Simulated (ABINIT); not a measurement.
# Electron bands of Mg₂Si

Mg₂Si, cubic, space group Fm3̄m (No. 225), with a = 6.350 Å. The bands below were computed with PBEsol in ABINIT (a plane-wave cutoff of 1034 eV). Dots are the computed points. Zero is the top of the valence band.

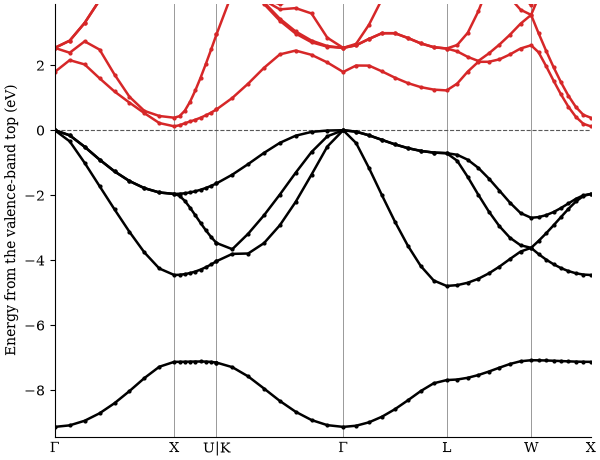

**Where on the path does the valence band peak?** At Γ.

**Where is the bottom of the conduction band?** At X.

**Is the gap on this path direct, and how large is it?** Indirect, 0.12 eV; the smallest vertical gap is 1.79 eV.

PBEsol as a rule gives too small a gap, so the measured one is probably larger.

Measured cost of this study's runs, whether or not they are used above (ABINIT, PBEsol, Mg2Si, 3 atoms, cutoff 38 Ha), all on 4 MPI ranks of Arm Neoverse V1, shared host:

| run | k-mesh | wall time |
| --- | --- | --- |
| SCF | 6×6×6 | 12 s |
| bands | – | 17 s |

Each time is that of one step. Some steps read the files of earlier runs, which need not all be listed here.
